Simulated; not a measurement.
# Phonon dispersion of AlP

AlP (space group F4̄3m, No. 216), with a = 5.450 Å. The plot shows phonons computed with PBE+D3(BJ) in Quantum ESPRESSO and phonopy from the forces in 3 × 3 × 3 supercells with displaced atoms (a plane-wave cutoff of 544 eV and 6 × 6 × 6 k-points for the unit cell), at the computed lattice constants. Acoustic and optical branches have colours of their own. The density of states is smoothed a little.

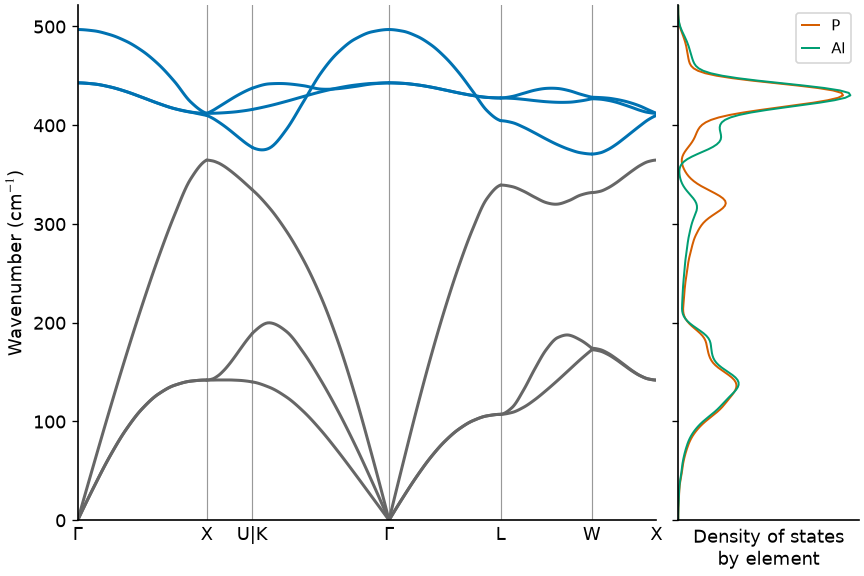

With two atoms in the primitive cell there are six branches, three of them acoustic. The highest frequency on these lines is 497 cm⁻¹, at Γ. Half of the modes lie below 362 cm⁻¹, and the density of states is highest near 430 cm⁻¹. The slopes of the acoustic branches next to Γ give speeds of sound towards X of 4.4 km/s for the two transverse waves and 7.4 km/s for the longitudinal one. Along Γ–X, for example, the two lowest branches coincide: they are the transverse acoustic pair, which reaches 142 cm⁻¹ at X. At 300 K the thermal energy kT corresponds to 209 cm⁻¹; the harmonic heat capacity then reaches 82 % of the classical 3R per mole of atoms. The zero-point energy comes to 57 meV per atom. The LO–TO splitting is included. It puts the highest mode at Γ, approached from X, at 497 cm⁻¹; without it all modes there would lie at 443 cm⁻¹ or below.

Measured cost of this study's runs, whether or not they are used above (PBE+D3(BJ), AlP, cutoff 40 Ry), on shared hosts:

| program | run | atoms | k-mesh | supercell | hardware | runs | wall time |
| --- | --- | --- | --- | --- | --- | --- | --- |
| Quantum ESPRESSO's pw.x | SCF | 2 | 6×6×6 | – | 4 MPI ranks of Arm Neoverse V2 | 1 | 1.6 s |
| Quantum ESPRESSO's pw.x | cell relaxation | 2 | 8×8×8 | – | 4 MPI ranks of Arm Neoverse V2 | 1 | 6 s |
| Quantum ESPRESSO's pw.x | SCF | 2 | 8×8×8 | – | 4 MPI ranks of Arm Neoverse V2 | 1 | 2.3 s |
| Quantum ESPRESSO's d3hess.x | Hessian of the dispersion term | 2 | 8×8×8 | – | 1 thread of Arm Neoverse V2 | 1 | 1.5 s |
| Quantum ESPRESSO's ph.x | phonons by linear response | 2 | 8×8×8 | – | 4 MPI ranks of Arm Neoverse V2 | 1 | 24 s |
| Quantum ESPRESSO's pw.x | SCF | 54 in the unit cell | 2×2×2 | 3×3×3 | 2 MPI ranks of Arm Neoverse V2 | 2 | 16 min each |

Each time is that of one step. Some steps read the files of earlier runs, which need not all be listed here.

[This study's Quantum ESPRESSO runs used version 7.5.]
